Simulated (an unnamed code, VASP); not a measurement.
**Cross-check of KZnF3 between VASP and the unnamed code**

Wanted: the spread between two codes on one cell, functional and k mesh. The cell is a member of a volume series, scaled by 1.015 from a relaxed one, so a pressure remains.

Method: plane waves, with VASP 6.6.1 beside it; single point at LDA, in the unnamed code.

## (1) The structure

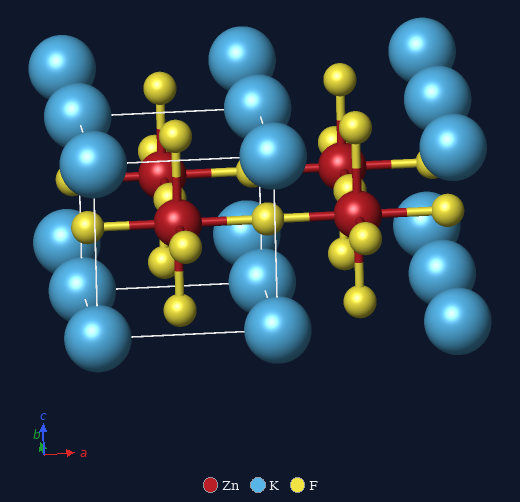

The cell as given, slightly off an axis (zinc red, potassium blue, fluorine yellow). 2×2×1 cells are drawn. Some periodic images of atoms are drawn too.

As a file:

```xyz
5
Lattice="4.0014 0.0000 0.0000 0.0000 4.0014 0.0000 0.0000 0.0000 4.0014" Properties=species:S:1:pos:R:3 pbc="T T T"
Zn    2.0007    2.0007    2.0007
K     0.0000    0.0000    0.0000
F     2.0007    0.0000    2.0007
F     0.0000    2.0007    2.0007
F     2.0007    2.0007    0.0000
```

## (2) VASP: single point, LDA

A single point gives forces, pressure and levels at one fixed geometry, so differences don't come from the geometry; what else differs is listed under the comparison.

Lines of VASP's logs that name or quote its potential files are left out.

The input asks for a relaxation, which ended at its first step since no free force or stress exceeded the threshold; so it serves as a single point.

INCAR

```
SYSTEM = KZnF3
PREC = Accurate
ENCUT = 560
EDIFF = 1E-06
NELM = 100
ISMEAR = 0
SIGMA = 0.03
LREAL = .FALSE.
ALGO = Normal
GGA = CA
NBANDS = 27
LORBIT = 11
LWAVE = .FALSE.
LCHARG = .FALSE.
KPAR = 8
IBRION = 2
NSW = 30
ISIF = 4
EDIFFG = -0.01
```

POSCAR

```
KZnF3
1.0
    4.0014311710      0.0000000000      0.0000000000
    0.0000000000      4.0014311710      0.0000000000
    0.0000000000      0.0000000000      4.0014311710
Zn K F
1 1 3
Direct
    0.5000000000      0.5000000000      0.5000000000
    0.0000000000      0.0000000000      0.0000000000
    0.5000000000      0.0000000000      0.5000000000
    0.0000000000      0.5000000000      0.5000000000
    0.5000000000      0.5000000000      0.0000000000
```

KPOINTS

```
Automatic mesh
0
Gamma
6 6 6
0 0 0
```

PAW data sets: Zn, K_sv and F (LDA family, release 64).

Launch:

```sh
mpirun -np 8 vasp_std
```

Numbers of over 12 decimals in the logs are rounded to 6 here.

Output:

```text
[banner, memory and clock lines left out]
running    8 mpi-ranks, on    1 nodes
 distrk:  each k-point on    1 cores,    8 groups
 distr:  one band on    1 cores,    1 groups

 POSCAR found type information on POSCAR ZnK F
 POSCAR found :  3 types and       5 ions
|                                                                             |
|           W    W    AA    RRRRR   N    N  II  N    N   GGGG   !!!           |
|           W    W   A  A   R    R  NN   N  II  NN   N  G    G  !!!           |
|           W    W  A    A  R    R  N N  N  II  N N  N  G       !!!           |
|           W WW W  AAAAAA  RRRRR   N  N N  II  N  N N  G  GGG   !            |
|           WW  WW  A    A  R   R   N   NN  II  N   NN  G    G                |
|           W    W  A    A  R    R  N    N  II  N    N   GGGG   !!!           |
|                                                                             |
|     For optimal performance we recommend to set                             |
|       NCORE = 2 up to number-of-cores-per-socket                            |
|     NCORE specifies how many cores store one orbital (NPAR=cpu/NCORE).      |
|     This setting can greatly improve the performance of VASP for DFT.       |
|     The default, NCORE=1 might be grossly inefficient on modern             |
|     multi-core architectures or massively parallel machines. Do your        |
|     Unfortunately you need to use the default for GW and RPA                |
|     calculations (for HF NCORE is supported but not extensively tested      |
|     yet).                                                                   |
|                                                                             |

 LDA part: xc-table for (Slater(with rela. corr.)+CA(PZ))
 , standard interpolation
 POSCAR, INCAR and KPOINTS ok, starting setup
 FFT: planning ... GRIDC
 FFT: planning ... GRID_SOFT
 FFT: planning ... GRID
 WAVECAR not read
 entering main loop
       N       E                     dE             d eps       ncg     rms          rms(c)
DAV:   1     0.465679261011E+03    0.46568E+03   -0.23569E+04  1080   0.200E+03
DAV:   2     0.174066606917E+02   -0.44827E+03   -0.43077E+03  1203   0.499E+02
DAV:   3    -0.240229782323E+02   -0.41430E+02   -0.41157E+02  1260   0.157E+02
DAV:   4    -0.251221774524E+02   -0.10992E+01   -0.10958E+01  1741   0.243E+01
DAV:   5    -0.251413902969E+02   -0.19213E-01   -0.19198E-01  1413   0.256E+00    0.117E+01
DAV:   6    -0.231301853459E+02    0.20112E+01   -0.63303E+00  1628   0.371E+01    0.764E+00
DAV:   7    -0.231524947481E+02   -0.22309E-01   -0.12713E+00  1188   0.745E+00    0.484E+00
DAV:   8    -0.231428915034E+02    0.96032E-02   -0.50742E-01  1533   0.130E+01    0.160E+00
DAV:   9    -0.231099239145E+02    0.32968E-01   -0.79276E-02  1596   0.795E+00    0.615E-01
DAV:  10    -0.231057689227E+02    0.41550E-02   -0.65205E-02  1591   0.581E+00    0.210E-01
DAV:  11    -0.231058707173E+02   -0.10179E-03   -0.88749E-03  1196   0.883E-01    0.120E-01
DAV:  12    -0.231058569865E+02    0.13731E-04   -0.51355E-04  1429   0.226E-01    0.916E-02
DAV:  13    -0.231057166863E+02    0.14030E-03   -0.65243E-04  1614   0.827E-01    0.886E-03
DAV:  14    -0.231057275183E+02   -0.10832E-04   -0.12113E-04  1194   0.744E-02    0.115E-02
DAV:  15    -0.231057255438E+02    0.19745E-05   -0.40863E-06  1229   0.461E-02    0.540E-03
DAV:  16    -0.231057253539E+02    0.18997E-06   -0.17565E-06   818   0.125E-02
   1 F= -.23105725E+02 E0= -.23105725E+02  d E =-.231057E+02
 curvature:   0.00 expect dE= 0.000E+00 dE for cont linesearch  0.000E+00
 trial: gam= 0.00000 g(F)=  0.000E+00 g(S)=  0.268E-33 ort = 0.000E+00 (trialstep = 0.100E+01)
 search vector abs. value=  0.100E-09
 reached required accuracy - stopping structural energy minimisation
```

From OUTCAR (step 2):

```text
ion  position               nearest neighbor table
   1  0.500  0.500  0.500-   3 2.00   4 2.00   5 2.00   5 2.00   3 2.00   4 2.00
   2  0.000  0.000  0.000-   3 2.83   4 2.83   5 2.83   3 2.83   4 2.83   4 2.83   5 2.83   4 2.83
                             3 2.83   5 2.83   3 2.83   5 2.83
   3  0.500  0.000  0.500-   1 2.00   1 2.00   2 2.83   2 2.83   2 2.83   2 2.83
   4  0.000  0.500  0.500-   1 2.00   1 2.00   2 2.83   2 2.83   2 2.83   2 2.83
   5  0.500  0.500  0.000-   1 2.00   1 2.00   2 2.83   2 2.83   2 2.83   2 2.83

  LATTYP: Found a simple cubic cell.
 ALAT       =     4.0014311710

 Subroutine GETGRP returns: Found 48 space group operations
 (whereof 48 operations were pure point group operations)

The static configuration has the point symmetry O_h .

 Found     20 irreducible k-points:

   k-points           NKPTS =     20   k-points in BZ     NKDIM =     20   number of bands    NBANDS=     27

   dimension x,y,z NGX =    32 NGY =   32 NGZ =   32
   dimension x,y,z NGXF=    64 NGYF=   64 NGZF=   64

   ENCUT  =  560.0 eV  41.16 Ry    6.42 a.u.   7.72  7.72  7.72*2*pi/ulx,y,z

   NELECT =      42.0000    total number of electrons

 k-points in reciprocal lattice and weights: Automatic mesh
   0.00000000  0.00000000  0.00000000       0.005
   0.16666667  0.00000000  0.00000000       0.028
   0.33333333  0.00000000  0.00000000       0.028
   0.50000000  0.00000000  0.00000000       0.014
   0.16666667  0.16666667  0.00000000       0.056
   0.33333333  0.16666667  0.00000000       0.111
   0.50000000  0.16666667  0.00000000       0.056
   0.33333333  0.33333333  0.00000000       0.056
   0.50000000  0.33333333  0.00000000       0.056
[...]
0.50000000  0.50000000  0.33333333       0.028
   0.50000000  0.50000000  0.50000000       0.005

 average (electrostatic) potential at core
       1 -37.7933       2 -34.3904       3 -78.0591       4 -78.0591       5 -78.0591

 E-fermi :  -0.6749

 k-point     1 :       0.0000    0.0000    0.0000
  band No.  band energies     occupation
    ...
     17      -3.0722      2.00000
     18      -3.0722      2.00000
     19      -2.8320      2.00000
     20      -2.8320      2.00000
     21      -2.8320      2.00000
     22       2.8726      0.00000
     23       7.4918      0.00000
     24       7.4918      0.00000
     25       8.3282      0.00000
     26      10.0090      0.00000
    ...

 k-point     2 :       0.1667    0.0000    0.0000
  band No.  band energies     occupation
    ...
     17      -3.0291      2.00000
     18      -3.0291      2.00000
     19      -2.8058      2.00000
     20      -2.8058      2.00000
     21      -2.8055      2.00000
     22       3.4318      0.00000
     23       7.7283      0.00000
     24       7.7364      0.00000
     25       8.6187      0.00000
     26      10.0411      0.00000
    ...

 k-point     3 :       0.3333    0.0000    0.0000
  band No.  band energies     occupation
    ...
     17      -3.0220      2.00000
     18      -3.0220      2.00000
     19      -2.6997      2.00000
     20      -2.6997      2.00000
     21      -2.5871      2.00000
     22       4.7523      0.00000
     23       7.7332      0.00000
     24       8.2540      0.00000
     25       9.7335      0.00000
     26      10.0938      0.00000
    ...

  Total       -0.5484518     -0.5484518     -0.5484518     -0.0000000     -0.0000000      0.0000000
  in kB      -13.7152258    -13.7152258    -13.7152258     -0.0000000     -0.0000000      0.0000000
  external PRESSURE =     -13.7152258 kB  Pullay stress =       0.0000000 kB

  energy-cutoff  :      560.00
  volume of cell :       64.07
      direct lattice vectors                 reciprocal lattice vectors
     4.001431171  0.000000000  0.000000000     0.249910584  0.000000000  0.000000000
     0.000000000  4.001431171  0.000000000     0.000000000  0.249910584  0.000000000
     0.000000000  0.000000000  4.001431171     0.000000000  0.000000000  0.249910584

 POSITION                                       TOTAL-FORCE (eV/Angst)
 -----------------------------------------------------------------------------------
      2.00072      2.00072      2.00072         0.000000      0.000000      0.000000
      0.00000      0.00000      0.00000         0.000000      0.000000      0.000000
      2.00072      0.00000      2.00072         0.000000      0.000000      0.000000
      0.00000      2.00072      2.00072         0.000000      0.000000      0.000000
      2.00072      2.00072      0.00000         0.000000      0.000000      0.000000
 -----------------------------------------------------------------------------------
    total drift:                                0.000000     -0.000000     -0.000000

  FREE ENERGIE OF THE ION-ELECTRON SYSTEM (eV)
  ---------------------------------------------------
  free  energy   TOTEN  =       -23.1057253539 eV

  energy  without entropy=      -23.1057253539  energy(sigma->0) =      -23.10572535

 reached required accuracy - stopping structural energy minimisation

 total charge
# of ion       s       p       d       tot
------------------------------------------
    1        0.365   0.415   9.971  10.750
    2        1.953   5.568   0.027   7.547
    3        1.722   4.347   0.000   6.069
    4        1.722   4.347   0.000   6.069
    5        1.722   4.347   0.000   6.069
--------------------------------------------------
tot          7.482  19.024   9.998  36.504

[... 3 further parts left out ...]
```

CONTCAR:

```
KZnF3
   1.00000000000000
     4.0014311710000001    0.0000000000000000    0.0000000000000000
     0.0000000000000000    4.0014311710000001    0.0000000000000000
     0.0000000000000000    0.0000000000000000    4.0014311710000001
  Zn              K               F
     1     1     3
Direct
     0.5000000000000000    0.5000000000000000    0.5000000000000000
     0.0000000000000000    0.0000000000000000    0.0000000000000000
     0.5000000000000000    0.0000000000000000    0.5000000000000000
     0.0000000000000000    0.5000000000000000    0.5000000000000000
     0.5000000000000000    0.5000000000000000    0.0000000000000000
```

## (3) the unnamed code: single point, LDA

The unnamed code runs on its default PAW (the set named soft_2) files.

The same cell, functional (in two slightly different forms), mesh and smearing now go to the unnamed code, which takes its cutoff from its data sets.

input.yaml

```yaml
crystal:
  lattice:
    - [4.00143117, 0.0, 0.0]
    - [0.0, 4.00143117, 0.0]
    - [0.0, 0.0, 4.00143117]
  atoms:
    - { symbol: Zn, position: [0.5, 0.5, 0.5] }
    - { symbol: K, position: [0.0, 0.0, 0.0] }
    - { symbol: F, position: [0.5, 0.0, 0.5] }
    - { symbol: F, position: [0.0, 0.5, 0.5] }
    - { symbol: F, position: [0.5, 0.5, 0.0] }
hamiltonian:
  xc: lda
  pseudopotentials: { kind: paw }
kpoints:
  mp_grid: { grid: [6, 6, 6] }
scf:
  occupations: { method: gaussian, width: 0.03 }
  n_extra_bands: 5
output:
  forces: true
  stress: true
  eigenvalues: true
```

Launch:

```sh
dft run input.yaml --threads 2 --pin off --max-ram 4608MiB --backend cpu --events-out ev --progress --plain --runs-dir out
```

Output:

```text
scf.n_extra_bands = 5 over 21 filled bands (N_el = 42.0): the run solves 26 bands
Engine: dft, aarch64-unknown-linux-gnu
Pseudopotentials: kind: paw
Pseudopotential: Zn, paw, valence charge 12, recommended cutoff 420 eV (normal), Zn.paw
Pseudopotential: K, paw, valence charge 9, recommended cutoff 420 eV (normal), K.paw
Pseudopotential: F, paw, valence charge 7, recommended cutoff 420 eV (normal), F.paw
Functional definition: SPW92
  exchange = slater_x
  correlation = pw_c
Crystal: 5 atoms, lattice volume = 64.069 Å³
Basis set: ecut = 420 eV, 1237 PW (Γ)
Bands: 26, of which v1, the nominal top of the filled ones, is band 21 counted from 1 (20 counted from 0)
Symmetry: 48 space group operations
Space group: Pm-3m (ITA 221), of the structure as read, at distance tolerance 4.0e-5 Å
k-points: 20 of 216
Non-local potential: Zn, projectors of the file, l = 0: 2, l = 1: 2, l = 2: 3, l = 3: 1
Non-local potential: K, projectors of the file, l = 0: 3, l = 1: 2, l = 2: 2
Non-local potential: F, projectors of the file, l = 0: 2, l = 1: 2, l = 2: 1
PAW form: soft (Blöchl's): semilocal exchange-correlation on the pseudo side does not see the compensation charge
PAW frozen core: Zn, regenerated for the run's functional, and the local potential with it (the file was generated under x = pbe(κ = 0.804, μ = 0.219515), c = pbe(β = 0.066725))
PAW frozen core: K, regenerated for the run's functional, and the local potential with it (the file was generated under x = pbe(κ = 0.804, μ = 0.219515), c = pbe(β = 0.066725))
PAW frozen core: F, regenerated for the run's functional, and the local potential with it (the file was generated under x = pbe(κ = 0.804, μ = 0.219515), c = pbe(β = 0.066725))
PAW one-centre angular grid: Zn, 590 points (default); XC on 64 Gauss nodes
PAW one-centre angular grid: K, 110 points (default); XC on 64 Gauss nodes
PAW one-centre angular grid: F, 110 points (default); XC on 64 Gauss nodes
Initial density: superposition of atomic densities (neutral atoms: chi_scale 0, normalization atom), corrected by the library's trained network
Initial wavefunctions: pseudopotential atomic-orbital guess
Functional: x = slater, c = lda
SCF iter   1: F=—  HF=-7128.485517 eV  |F-HF|=—  |Δ(HF+E_count)|=         —  Δρ=2.11e-2  dr2=1.97e-1  ethr=1.77e-3  ⟨swp⟩=6.2  Hψ=2528  notcnv=0
preconditioner: auto → Resta (q_TF=auto, 2.543 Å⁻¹)  ε∞=4.1  [insulator: Δε(μ)=3.523 eV  Ē_g=17.012 eV  σ=0.030 eV  W_gap=1.00  n_scr=18 (ndim 8)  ℏωp=30.1 eV  f_vac=0.045  D(μ)=0.00/eV (n_scr^D=0)  ε∞_Penn≈4.1]
SCF iter   2: F=—  HF=-7128.427651 eV  |F-HF|=—  |Δ(HF+E_count)|=   5.79e-2  Δρ=5.19e-3  dr2=6.03e-3  ethr=4.69e-4  ⟨swp⟩=2.0  Hψ=1093  notcnv=0  defer=18
SCF iter   3: F=—  HF=-7128.426168 eV  |F-HF|=—  |Δ(HF+E_count)|=   1.48e-3  Δρ=2.43e-3  dr2=2.11e-3  ethr=1.44e-5  ⟨swp⟩=3.0  Hψ=951  notcnv=0  defer=20
SCF iter   4: F=—  HF=-7128.425633 eV  |F-HF|=—  |Δ(HF+E_count)|=   5.35e-4  Δρ=5.45e-4  dr2=1.19e-4  ethr=5.02e-6  ⟨swp⟩=1.6  Hψ=746  notcnv=0  defer=20
SCF iter   5: F=—  HF=-7128.425614 eV  |F-HF|=—  |Δ(HF+E_count)|=   1.95e-5  Δρ=2.03e-4  dr2=1.57e-5  ethr=2.82e-7  ⟨swp⟩=2.0  Hψ=766  notcnv=0  defer=20
SCF iter   6: F=—  HF=-7128.425612 eV  |F-HF|=—  |Δ(HF+E_count)|=   1.61e-6  Δρ=4.27e-5  dr2=1.21e-6  ethr=3.73e-8  ⟨swp⟩=2.0  Hψ=766  notcnv=0  defer=20
SCF iter   7: F=-7128.425612 eV  HF=-7128.425612 eV  |F-HF|=1.52e-8  |Δ(HF+E_count)|=   1.58e-7  Δρ=6.98e-6  dr2=5.83e-8  ethr=2.38e-10  ⟨swp⟩=6.8  Hψ=2302  notcnv=0
SCF 1 converged in 7 iterations: F = -7128.425612 eV  dr2 = 5.83e-8
  greatest PAW one-centre occupation: 0.995 electrons in one spin orbital (limit 2), on the Zn atom at site 0 (counted from 0), in its partial waves of l = 2
SCF converged after 7 iterations
Free energy (F): -7128.425612 eV
Harris-Foulkes:  -7128.425612 eV  (|F-HF|=1.52e-8)
Internal energy: -7128.425612 eV  (E = F + TS)
E sigma→0 (E₀):  -7128.425612 eV
Fermi energy:    6.160744 eV
--- Per-component energies (eV) ---
  E_band       = -149.125593
  E_kinetic    = 1001.950125
  E_local      = -3999.282499  (includes V_loc(G=0)·N_el)
  E_nonlocal   = 869.809360
  E_hartree    = 1570.999791
  E_xc         = -501.454387
  E_vxc        = -518.886529  (∫ρ·V_xc dr)
  E_paw        = -3070.461192  (= ΣΔE_a)
  E_vpaw       = -644.728973  (= ΣTr[D̂ρ^β])
  E_aug_tail   = 0.005638  (compensation charges beyond the density's cutoff)
  E_ewald      = -3002.146844
  E_core_change = 2.154396  (= ΣΔE_core)
  E_smearing   = -0.000000  (= −TS)
  E_closure    = -0.000000  (closes the sum)
  Σ components = -7128.425612   (vs F -7128.425612, Δ=0.00e0)
--- Forces (eV/Å), atoms counted from 1 ---
  atom   1  Zn     0.00000000    -0.00000000     0.00000000
  atom   2  K     -0.00000000     0.00000000    -0.00000000
  atom   3  F     -0.00000000    -0.00000000    -0.00000000
  atom   4  F      0.00000000     0.00000000     0.00000000
  atom   5  F      0.00000000     0.00000000     0.00000000
  max |Σ_I F_I| component: 7.42e-29 eV/Å
--- Stress (GPa, compression-positive) ---
       -1.930235       0.000000       0.000000
       -0.000000      -1.930235       0.000000
        0.000000       0.000000      -1.930235
  P = ⅓ Tr σ = -1.9302 GPa (-19.302 kbar)
--- Band table (eV; the first three rows and the last of 20) ---
  k-point 0: bands = [... 17 lower, 2.0596, 2.2966, 2.2966, 2.2966, 8.0265, 12.6541, 12.6541, 13.4747, ... 1 higher]
  k-point 1: bands = [... 17 lower, 2.0999, 2.3134, 2.3206, 2.3206, 8.5833, 12.8868, 12.8962, 13.7637, ... 1 higher]
  k-point 2: bands = [... 17 lower, 2.1075, 2.4221, 2.4221, 2.5214, 9.8997, 12.8841, 13.4080, 14.8710, ... 1 higher]
  k-point 19: bands = [... 17 lower, 2.6873, 2.6873, 4.2948, 4.2948, 12.5080, 12.5080, 12.5080, 14.6459, ... 1 higher]
```

Run time: 2.3 s. Hardware: 2 threads of Arm Neoverse N1, shared host; peak memory 0.31 GiB; 4.1 s of CPU time.

The column dr2 measures how far the density is from self-consistency, as an energy; F and HF (Harris–Foulkes) agree once it is small.

The run ends at a pressure of -1.93 GPa.

## (4) Side by side

Known differences besides the PAW data sets themselves: the two LDA forms differ slightly; the cutoff is 420 eV in the unnamed code and 560 eV in VASP; the unnamed code makes its cores anew for this functional, VASP keeps those of its LDA data sets. Total energies have different zeros and are not compared.

Compared:

```
              quantity  unnamed  VASP  difference
        pressure (GPa)   -1.93  -1.37       -0.56
gap on the k mesh (eV)   3.732  3.691      +0.041
```

The unnamed code's pressure holds a Pulay correction of 0.87 GPa; VASP's holds none.

## (5) What moves the difference

An all-electron run, which needs no data sets, serves as referee.

```
                              run  difference in gap on the k mesh (eV)
                         as above                                 0.041
The unnamed code's all-electron LAPW method                                 0.051
```

The further unnamed-code run took 34 s on 2 threads of Arm Neoverse N1, shared host.

## (6) the unnamed code: single point, LDA

With cell and atoms fixed, the geometry can't cause a difference; cores, projectors, grids and the points listed under the comparison can. The cell compared in this pair holds 61.23 Å³, against 64.07 Å³ for the pair before.

The cell is a member of a volume series, scaled by 0.97 from a relaxed one, so a pressure remains.

Edit input.yaml of step 3 so:

```diff
@@ -2,5 +2,5 @@
   lattice:
-    - [4.00143117, 0.0, 0.0]
-    - [0.0, 4.00143117, 0.0]
-    - [0.0, 0.0, 4.00143117]
+    - [3.94140063, 0.0, 0.0]
+    - [0.0, 3.94140063, 0.0]
+    - [0.0, 0.0, 3.94140063]
   atoms:
```

Output:

```text
[...]
Crystal: 5 atoms, lattice volume = 61.228 Å³
Basis set: ecut = 420 eV, 1213 PW (Γ)
Bands: 26, of which v1, the nominal top of the filled ones, is band 21 counted from 1 (20 counted from 0)
Symmetry: 48 space group operations
[...]
k-points: 20 of 216
[...]
k-point 0: bands = [... 17 lower, 2.4837, 2.7627, 2.7627, 2.7627, 8.9004, 13.1766, 13.1766, 14.3323, ... 1 higher]
  k-point 1: bands = [... 17 lower, 2.5431, 2.8047, 2.8047, 2.8810, 9.4696, 13.4338, 13.4552, 14.6199, ... 1 higher]
  k-point 2: bands = [... 17 lower, 2.5465, 2.9546, 2.9546, 3.2073, 10.8241, 13.6202, 13.9764, 15.6641, ... 1 higher]
  k-point 19: bands = [... 17 lower, 3.1583, 3.1583, 5.0363, 5.0363, 13.1736, 13.1736, 13.1736, 15.7618, ... 1 higher]
[key lines of the parts left out:]
SCF converged after 7 iterations
Free energy (F): -7128.423130 eV
Fermi energy:    6.968462 eV
P = ⅓ Tr σ = 2.4340 GPa (24.340 kbar)
```

Elapsed: 2.2 s, on 2 threads; peak memory 0.3 GiB.

The run ends at a pressure of 2.43 GPa.

[end of part 1 of 2]

[Lines on the potential files, build, host, timing and source positions are cut from VASP's logs without a mark.]

[Logs are printed without paths, hosts, clocks, repeated set-up lines and the standing remarks that a program may print on its own settings, such as how far it seeks lower states.]

[Hosts, paths, dates, database ids (printed as entryN), source tags and the programs' standing remarks are cut or masked in the printed files.]
